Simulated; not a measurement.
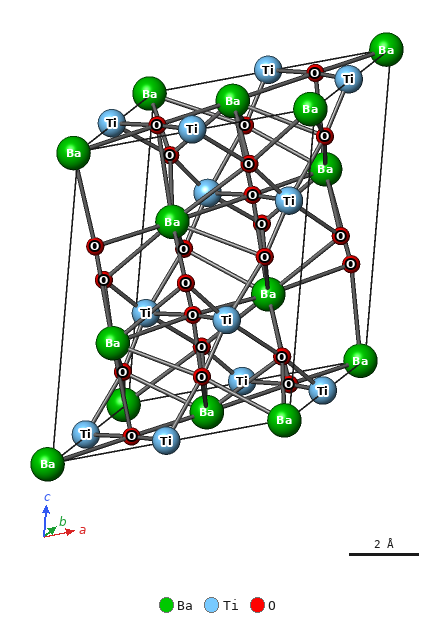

Fig. 1: The structure as given in the input (ball-and-stick view of the cell of the calculation, seen slightly off an axis). An atom can appear more than once, as a periodic image.

**Geometry relaxation of BaTiO3 (part 1 of 3)**

BaTiO3 (P1, 30 atoms in the cell), computed with DFT PBE, scalar-relativistic, plane waves, PAW, no spin polarisation.

The structure derives from a Materials Project entry. It belongs to a series of runs on one base structure; here: the perfect supercell shaken and relaxed.

The input:
```yaml
crystal:
  lattice:
    - [3.9725047681, 0.0, -5.8307719367]
    - [-3.9725047681, 0.0, -5.8307719367]
    - [0.0, 8.6713336365, -2.9153859683]
  atoms:
    - { symbol: Ba, position: [0.3288547576, 0.329262298, 0.6654798255] }
    - { symbol: Ba, position: [0.1673620565, 0.1638277701, 0.3298263916] }
    - { symbol: Ba, position: [0.9794225227, 1.0036429279, -0.0019743611] }
    - { symbol: Ba, position: [0.8102128601, 0.8368767889, 0.6693159793] }
    - { symbol: Ba, position: [0.6659422, 0.6570535958, 0.3222542102] }
    - { symbol: Ba, position: [0.4944054669, 0.4934581189, 0.9991586485] }
    - { symbol: Ti, position: [0.823879818, 0.3206593642, 0.6654051008] }
    - { symbol: Ti, position: [0.6526368943, 0.1463516106, 0.339325376] }
    - { symbol: Ti, position: [0.4853487617, 0.9854827755, 1.0062262115] }
    - { symbol: Ti, position: [0.3181916363, 0.8252870353, 0.6649429366] }
    - { symbol: Ti, position: [0.1472306195, 0.6592777554, 0.3343047262] }
    - { symbol: Ti, position: [0.9824747654, 0.4981321807, 0.9989947265] }
    - { symbol: O, position: [0.6857068783, 0.1735062774, 0.831229541] }
    - { symbol: O, position: [0.5085526412, 0.000526837, 0.5057750384] }
    - { symbol: O, position: [0.3388689156, 0.8560918456, 0.1622033261] }
    - { symbol: O, position: [0.1897399735, 0.6766207219, 0.8325327255] }
    - { symbol: O, position: [-0.0001809184, 0.5133625973, 0.4898402037] }
    - { symbol: O, position: [0.8419916274, 0.3484945911, 0.1564186868] }
    - { symbol: O, position: [0.7620708117, 0.2483304088, 0.5071589257] }
    - { symbol: O, position: [0.5848701605, 0.0864184697, 0.1781330846] }
    - { symbol: O, position: [0.4249443655, 0.9244257357, 0.8476597391] }
    - { symbol: O, position: [0.2561625402, 0.7649917056, 0.5058031695] }
    - { symbol: O, position: [0.0916009102, 0.5882518929, 0.1674408265] }
    - { symbol: O, position: [0.9208059783, 0.4321096833, 0.8368658641] }
    - { symbol: O, position: [0.5833431956, 0.5901054186, 0.6660501059] }
    - { symbol: O, position: [0.424307545, 0.4119930733, 0.3372866759] }
    - { symbol: O, position: [0.250555123, 0.2623492334, -0.0001967623] }
    - { symbol: O, position: [0.0753171924, 0.1040493693, 0.6653036003] }
    - { symbol: O, position: [0.9300691239, 0.9222459882, 0.3309172545] }
    - { symbol: O, position: [0.7614252708, 0.7470383492, 0.0026883857] }
basis:
  ecutwfc: 420
  xc_grid: 2
kpoints:
  mp_grid: { grid: [2, 2, 2], shift: [0.5, 0.5, 0.5] }
hamiltonian:
  xc: pbe
scf:
  occupations: { method: gaussian, width: 0.02 }
output:
  forces: true
  stress: false
  eigenvalues: true
relax:
  adjacent_minimum: "off"
  f_tol: 0.03
  max_steps: 25
```

Command:
```bash
dft run input.yaml --threads 8 --pin off --max-ram 16384MiB --backend cpu --events-out ev --progress --plain --runs-dir out
```

Output:
```
Engine: dft, aarch64-unknown-linux-gnu
Pseudopotentials: kind: paw
Pseudopotential: Ba, paw, valence charge 10, recommended cutoff 420 eV (normal), Ba.paw
Pseudopotential: Ti, paw, valence charge 12, recommended cutoff 420 eV (normal), Ti.paw
Pseudopotential: O, paw, valence charge 6, recommended cutoff 420 eV (normal), O.paw
Functional definition: PBE
  parameter kappa = 0.804
  parameter beta = 0.06672455060314922
  exchange = pbe_x(kappa = kappa, mu = beta*pi^2/3)
  correlation = pbe_c(beta = beta)
Crystal: 30 atoms, lattice volume = 401.704 Å³
Basis set: ecut = 420 eV, 7865 PW (Γ), exchange–correlation on 96×96×128 points (8 copies of the dense FFT grid, shifted against one another)
Bands: 150, of which v1, the nominal top of the filled ones, is band 120 counted from 1 (119 counted from 0)
Symmetry: 1 space group operations
Space group: P1 (ITA 1), of the structure as read, at distance tolerance 7.4e-5 Å
k-points: 4 of 8 (time reversal used)
Non-local potential: Ba, projectors of the file, l = 0: 3, l = 1: 2, l = 2: 2, l = 3: 2
Non-local potential: Ti, projectors of the file, l = 0: 3, l = 1: 2, l = 2: 3, l = 3: 1
Non-local potential: O, projectors of the file, l = 0: 2, l = 1: 2, l = 2: 1
PAW form: soft (Blöchl's): semilocal exchange-correlation on the pseudo side does not see the compensation charge
PAW one-centre angular grid: Ba, 194 points (default); XC on 64 Gauss nodes
PAW one-centre angular grid: Ti, 590 points (default); XC on 64 Gauss nodes
PAW one-centre angular grid: O, 110 points (default); XC on 64 Gauss nodes
Initial density: superposition of atomic densities (neutral atoms: chi_scale 0, normalization atom), corrected by the library's trained network
Initial wavefunctions: pseudopotential atomic-orbital guess
Functional: x = pbe(κ = 0.804, μ = 0.2195149727645171), c = pbe(β = 0.06672455060314922)
SCF iter   1: F=—  HF=-60957.167841 eV  |F-HF|=—  |Δ(HF+E_count)|=         —  Δρ=1.60e-3  dr2=7.71e-3  ethr=1.77e-3  ⟨swp⟩=6.0  Hψ=2485  notcnv=0  defer=13
preconditioner: auto → Resta (q_TF=auto, 2.504 Å⁻¹)  ε∞=5.6  [insulator: Δε(μ)=2.444 eV  Ē_g=12.001 eV  σ=0.020 eV  W_gap=1.00  n_scr=102 (ndim 8)  ℏωp=25.7 eV  f_vac=0.000  D(μ)=0.00/eV (n_scr^D=0)  ε∞_Penn≈5.6]
SCF iter   2: F=—  HF=-60957.167127 eV  |F-HF|=—  |Δ(HF+E_count)|=   7.14e-4  Δρ=7.63e-4  dr2=1.61e-3  ethr=3.21e-6  ⟨swp⟩=2.0  Hψ=1182  notcnv=0  defer=61
SCF iter   3: F=—  HF=-60957.168326 eV  |F-HF|=—  |Δ(HF+E_count)|=   1.20e-3  Δρ=1.61e-4  dr2=1.68e-4  ethr=6.71e-7  ⟨swp⟩=2.0  Hψ=710  notcnv=0  defer=61
iter 4 did not close the SCF: its close was put off for the readings that it lacked (scf_convergence_deferred on its scf_iter line)
SCF iter   4: F=-60957.168334 eV  HF=-60957.168336 eV  |F-HF|=1.60e-6  |Δ(HF+E_count)|=   9.51e-6  Δρ=4.85e-5  dr2=1.05e-5  ethr=6.99e-8  ⟨swp⟩=2.0  Hψ=820  notcnv=0  defer=61
iter 5 did not close the SCF: its close was put off for the readings that it lacked (scf_convergence_deferred on its scf_iter line)
SCF iter   5: F=-60957.168337 eV  HF=-60957.168337 eV  |F-HF|=3.72e-7  |Δ(HF+E_count)|=   1.79e-6  Δρ=1.66e-5  dr2=9.75e-7  ethr=4.37e-9  ⟨swp⟩=2.0  Hψ=915  notcnv=0  defer=61
SCF iter   6: F=-60957.168338 eV  HF=-60957.168338 eV  |F-HF|=1.44e-9  |Δ(HF+E_count)|=   7.16e-8  Δρ=4.32e-6  dr2=7.66e-8  ethr=4.06e-10  ⟨swp⟩=9.5  Hψ=2818  notcnv=0
SCF 1 converged in 6 iterations: F = -60957.168338 eV  dr2 = 7.66e-8
  greatest PAW one-centre occupation: 0.999 electrons in one spin orbital (limit 2), on the Ti atom at site 11 (counted from 0), in its partial waves of l = 0
relax step   1: F+E_penalty+E_count = -60957.16833755 eV  Δ(F+E_penalty+E_count) = +0.000e0 eV  max|allowed force component| = 1.498e0 eV/Å  Δτ_max = 0.0000 Å  (6 SCF iters, dr2 threshold 2.25e-5 eV, accepted)
Initial density: handed on by an earlier stage of this run
Initial wavefunctions: those handed on with the density
iter 1 solved again at ethr=6.33e-4 eV; its pass at ethr=3.10e-3 eV (dr2=1.52e0 eV) is discarded
SCF iter   1: F=—  HF=-60957.816811 eV  |F-HF|=—  |Δ(HF+E_count)|=         —  Δρ=1.35e-2  dr2=1.54e0  ethr=6.33e-4  ⟨swp⟩=1.0  Hψ=2291  notcnv=0  defer=69
preconditioner: auto → Resta (q_TF=auto, 2.504 Å⁻¹)  ε∞=5.6  [insulator: Δε(μ)=2.462 eV  Ē_g=12.004 eV  σ=0.020 eV  W_gap=1.00  n_scr=102 (ndim 8)  ℏωp=25.7 eV  f_vac=0.000  D(μ)=0.00/eV (n_scr^D=0)  ε∞_Penn≈5.6]
SCF iter   2: F=—  HF=-60957.554333 eV  |F-HF|=—  |Δ(HF+E_count)|=   2.62e-1  Δρ=6.03e-3  dr2=4.05e-1  ethr=6.33e-4  ⟨swp⟩=3.0  Hψ=820  notcnv=0  defer=69
SCF iter   3: F=—  HF=-60957.449409 eV  |F-HF|=—  |Δ(HF+E_count)|=   1.05e-1  Δρ=1.33e-3  dr2=1.78e-2  ethr=1.69e-4  ⟨swp⟩=2.0  Hψ=904  notcnv=0  defer=94
SCF iter   4: F=—  HF=-60957.446911 eV  |F-HF|=—  |Δ(HF+E_count)|=   2.50e-3  Δρ=4.79e-4  dr2=1.01e-3  ethr=7.42e-6  ⟨swp⟩=2.5  Hψ=911  notcnv=0  defer=94
SCF iter   5: F=—  HF=-60957.447099 eV  |F-HF|=—  |Δ(HF+E_count)|=   1.88e-4  Δρ=1.07e-4  dr2=4.10e-5  ethr=4.22e-7  ⟨swp⟩=2.0  Hψ=1032  notcnv=0  defer=94
SCF iter   6: F=-60957.447128 eV  HF=-60957.447130 eV  |F-HF|=1.50e-6  |Δ(HF+E_count)|=   3.02e-5  Δρ=4.71e-5  dr2=6.50e-6  ethr=1.71e-8  ⟨swp⟩=12.5  Hψ=2589  notcnv=0
SCF 2 converged in 6 iterations: F = -60957.447128 eV  dr2 = 6.50e-6
relax step   2: F+E_penalty+E_count = -60957.44712804 eV  Δ(F+E_penalty+E_count) = -2.788e-1 eV  max|allowed force component| = 1.152e0 eV/Å  Δτ_max = 0.1955 Å  (6 SCF iters, dr2 threshold 1.00e-4 eV, accepted)
SCF iter   1: F=—  HF=-60957.981585 eV  |F-HF|=—  |Δ(HF+E_count)|=         —  Δρ=9.34e-3  dr2=7.72e-1  ethr=3.01e-3  ⟨swp⟩=4.0  Hψ=1363  notcnv=0  defer=12
preconditioner: auto → Resta (q_TF=auto, 2.504 Å⁻¹)  ε∞=5.6  [insulator: Δε(μ)=2.545 eV  Ē_g=11.994 eV  σ=0.020 eV  W_gap=1.00  n_scr=102 (ndim 8)  ℏωp=25.7 eV  f_vac=0.000  D(μ)=0.00/eV (n_scr^D=0)  ε∞_Penn≈5.6]
SCF iter   2: F=—  HF=-60957.848690 eV  |F-HF|=—  |Δ(HF+E_count)|=   1.33e-1  Δρ=4.49e-3  dr2=2.33e-1  ethr=3.22e-4  ⟨swp⟩=2.0  Hψ=718  notcnv=0  defer=94
SCF iter   3: F=—  HF=-60957.789725 eV  |F-HF|=—  |Δ(HF+E_count)|=   5.90e-2  Δρ=9.40e-4  dr2=7.19e-3  ethr=9.71e-5  ⟨swp⟩=3.0  Hψ=826  notcnv=0  defer=94
SCF iter   4: F=—  HF=-60957.789451 eV  |F-HF|=—  |Δ(HF+E_count)|=   2.74e-4  Δρ=3.81e-4  dr2=6.34e-4  ethr=3.00e-6  ⟨swp⟩=2.5  Hψ=911  notcnv=0  defer=94
iter 5 did not close the SCF: its close was put off for the readings that it lacked (scf_convergence_deferred on its scf_iter line)
SCF iter   5: F=-60957.789534 eV  HF=-60957.789537 eV  |F-HF|=2.96e-6  |Δ(HF+E_count)|=   8.54e-5  Δρ=8.83e-5  dr2=3.16e-5  ethr=2.64e-7  ⟨swp⟩=2.0  Hψ=936  notcnv=0  defer=94
SCF iter   6: F=-60957.789548 eV  HF=-60957.789547 eV  |F-HF|=3.81e-7  |Δ(HF+E_count)|=   1.07e-5  Δρ=3.43e-5  dr2=3.51e-6  ethr=1.32e-8  ⟨swp⟩=11.5  Hψ=2563  notcnv=0
SCF 3 converged in 6 iterations: F = -60957.789548 eV  dr2 = 3.51e-6
  greatest PAW one-centre occupation: 0.999 electrons in one spin orbital (limit 2), on the Ti atom at site 8 (counted from 0), in its partial waves of l = 0
relax step   3: F+E_penalty+E_count = -60957.78954765 eV  Δ(F+E_penalty+E_count) = -3.424e-1 eV  max|allowed force component| = 4.078e-2 eV/Å  Δτ_max = 0.1284 Å  (6 SCF iters, dr2 threshold 8.30e-5 eV, accepted)
iter 1 solved again at ethr=1.46e-9 eV; its pass at ethr=3.10e-3 eV (dr2=3.52e-6 eV) is discarded
SCF iter   1: F=—  HF=-60957.789365 eV  |F-HF|=—  |Δ(HF+E_count)|=         —  Δρ=3.43e-5  dr2=3.53e-6  ethr=1.46e-9  ⟨swp⟩=1.0  Hψ=1416  notcnv=0
preconditioner: auto → Resta (q_TF=auto, 2.504 Å⁻¹)  ε∞=5.6  [insulator: Δε(μ)=2.590 eV  Ē_g=11.979 eV  σ=0.020 eV  W_gap=1.00  n_scr=102 (ndim 8)  ℏωp=25.7 eV  f_vac=0.000  D(μ)=0.00/eV (n_scr^D=0)  ε∞_Penn≈5.6]
SCF iter   2: F=—  HF=-60957.789548 eV  |F-HF|=—  |Δ(HF+E_count)|=   1.83e-4  Δρ=1.52e-5  dr2=8.92e-7  ethr=1.46e-9  ⟨swp⟩=2.0  Hψ=890  notcnv=0
SCF iter   3: F=—  HF=-60957.789549 eV  |F-HF|=—  |Δ(HF+E_count)|=   8.87e-7  Δρ=6.01e-6  dr2=1.75e-7  ethr=3.72e-10  ⟨swp⟩=2.0  Hψ=749  notcnv=0
iter 4 did not close the SCF: its close was put off for the readings that it lacked (scf_convergence_deferred on its scf_iter line)
SCF iter   4: F=-60957.789549 eV  HF=-60957.789549 eV  |F-HF|=1.16e-9  |Δ(HF+E_count)|=   2.07e-7  Δρ=7.71e-7  dr2=3.87e-9  ethr=7.29e-11  ⟨swp⟩=2.0  Hψ=890  notcnv=0
iter 5 did not close the SCF: its close was put off for the readings that it lacked (scf_convergence_deferred on its scf_iter line)
SCF iter   5: F=-60957.789549 eV  HF=-60957.789549 eV  |F-HF|=1.16e-10  |Δ(HF+E_count)|=  3.78e-10  Δρ=3.00e-7  dr2=3.64e-10  ethr=1.61e-12  ⟨swp⟩=2.0  Hψ=973  notcnv=0
SCF iter   6: F=-60957.789549 eV  HF=-60957.789549 eV  |F-HF|=7.28e-12  |Δ(HF+E_count)|=  7.28e-12  Δρ=5.56e-8  dr2=1.14e-11  ethr=1.00e-12  ⟨swp⟩=3.0  Hψ=1426  notcnv=0
SCF 4 converged in 6 iterations: F = -60957.789549 eV  dr2 = 1.14e-11
relax step   4: F+E_penalty+E_count = -60957.78954905 eV  Δ(F+E_penalty+E_count) = -1.402e-6 eV  max|allowed force component| = 4.067e-2 eV/Å  Δτ_max = 0.0000 Å  (6 SCF iters, accepted)
SCF iter   1: F=—  HF=-60957.793256 eV  |F-HF|=—  |Δ(HF+E_count)|=         —  Δρ=1.62e-3  dr2=8.86e-3  ethr=7.87e-5  ⟨swp⟩=2.8  Hψ=1167  notcnv=0  defer=94
preconditioner: auto → Resta (q_TF=auto, 2.504 Å⁻¹)  ε∞=5.6  [insulator: Δε(μ)=2.609 eV  Ē_g=11.985 eV  σ=0.020 eV  W_gap=1.00  n_scr=102 (ndim 8)  ℏωp=25.7 eV  f_vac=0.000  D(μ)=0.00/eV (n_scr^D=0)  ε∞_Penn≈5.6]
SCF iter   2: F=—  HF=-60957.791291 eV  |F-HF|=—  |Δ(HF+E_count)|=   1.97e-3  Δρ=8.69e-4  dr2=2.85e-3  ethr=3.69e-6  ⟨swp⟩=1.0  Hψ=692  notcnv=0  defer=94
SCF iter   3: F=—  HF=-60957.790500 eV  |F-HF|=—  |Δ(HF+E_count)|=   7.90e-4  Δρ=1.02e-4  dr2=3.46e-5  ethr=1.19e-6  ⟨swp⟩=2.0  Hψ=901  notcnv=0  defer=94
SCF iter   4: F=—  HF=-60957.791216 eV  |F-HF|=—  |Δ(HF+E_count)|=   7.16e-4  Δρ=3.08e-5  dr2=3.66e-6  ethr=1.44e-8  ⟨swp⟩=2.0  Hψ=986  notcnv=0  defer=94
SCF iter   5: F=—  HF=-60957.791216 eV  |F-HF|=—  |Δ(HF+E_count)|=   5.27e-7  Δρ=7.96e-6  dr2=2.82e-7  ethr=1.52e-9  ⟨swp⟩=2.0  Hψ=957  notcnv=0  defer=94
SCF iter   6: F=-60957.791217 eV  HF=-60957.791217 eV  |F-HF|=6.40e-9  |Δ(HF+E_count)|=   8.69e-8  Δρ=2.81e-6  dr2=2.39e-8  ethr=4.17e-11  ⟨swp⟩=12.5  Hψ=2871  notcnv=0
SCF 5 converged in 6 iterations: F = -60957.791217 eV  dr2 = 2.39e-8
  greatest PAW one-centre occupation: 0.999 electrons in one spin orbital (limit 2), on the Ti atom at site 6 (counted from 0), in its partial waves of l = 0
relax step   5: F+E_penalty+E_count = -60957.79121654 eV  Δ(F+E_penalty+E_count) = -1.667e-3 eV  max|allowed force component| = 9.335e-3 eV/Å  Δτ_max = 0.0243 Å  (6 SCF iters, accepted)
```

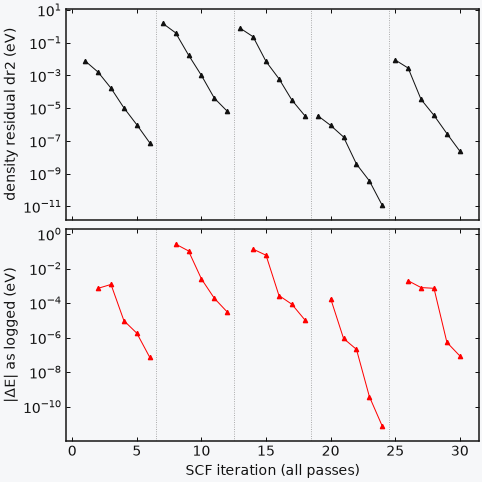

Fig. 2: Convergence of the self-consistent field: density residual dr2 and size of the energy change against the SCF iteration. The dotted lines part the SCF passes of the relaxation: geometry steps, rejected trials and re-solves on a re-selected basis. The 5 passes take 6 iterations each, 30 in all.

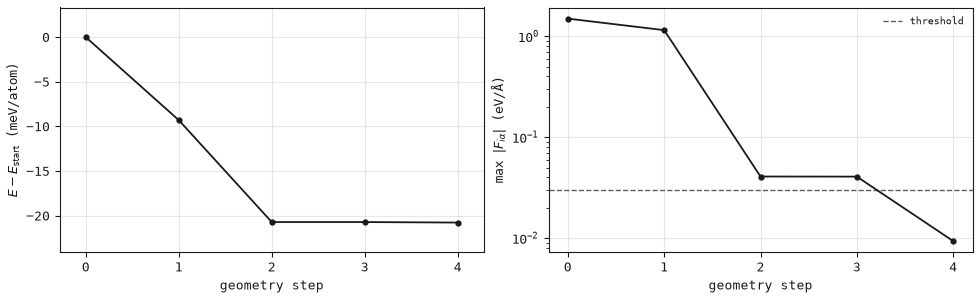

Fig. 3: Progress of the relaxation, step by step (the first geometry is step 0 here and step 1 in the log).

Time and hardware: the PBE relaxation behind this (30 atoms in its input) took 25 s of wall time on 8 threads of Arm Neoverse V2, with a peak memory of 1.4 GiB. The host was shared, and the program was a development build.
